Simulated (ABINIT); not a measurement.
# SrCl₂: electron bands

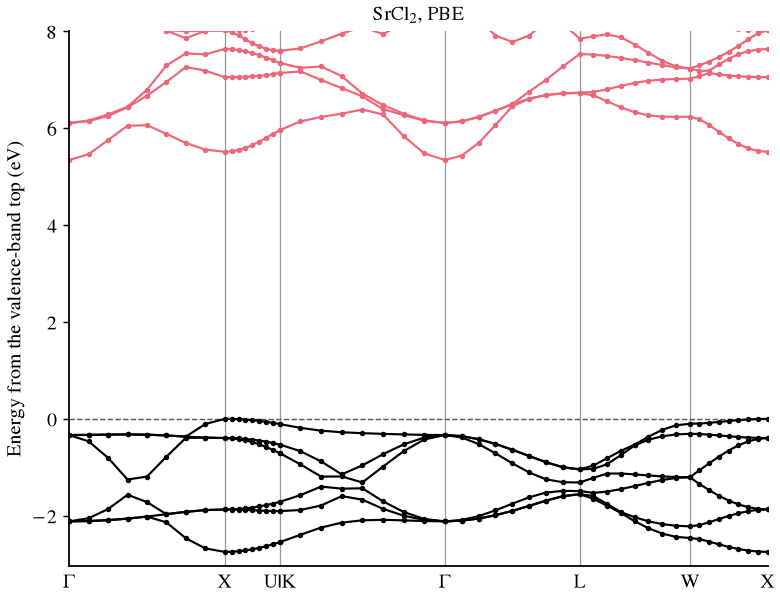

SrCl₂ (space group Fm3̄m, No. 225), with a = 6.977 Å. The bands below were taken from a PBE calculation by ABINIT (a plane-wave cutoff of 762 eV). Dots are the computed points. Zero is the top of the valence band.

Along this path the valence-band top lies at X and the conduction-band bottom at Γ. The gap between them is 5.34 eV and indirect; the smallest vertical gap is 5.51 eV, at X. The top valence bands (6 of them) reach down to −2.7 eV. Gaps from PBE tend to fall short of measured ones, often by a third or more.

| point | highest filled (eV) | lowest empty (eV) | difference (eV) |
| --- | --- | --- | --- |
| Γ | −0.33 | 5.34 | 5.68 |
| X | 0.00 | 5.51 | 5.51 |
| U | −0.11 | 5.96 | 6.07 |
| K | −0.11 | 5.96 | 6.07 |
| L | −1.04 | 6.73 | 7.77 |
| W | −0.10 | 6.24 | 6.34 |

Wall times in the study that this comes from, which may hold more runs than are used here (ABINIT, PBE, SrCl2, 3 atoms, cutoff 28 Ha), all on 4 MPI ranks of Arm Neoverse V2, shared host:

| run | k-mesh | wall time |
| --- | --- | --- |
| SCF | 6×6×6 | 10 s |
| bands | – | 16 s |

Each time is that of one step. Some steps read the files of earlier runs, which need not all be listed here.
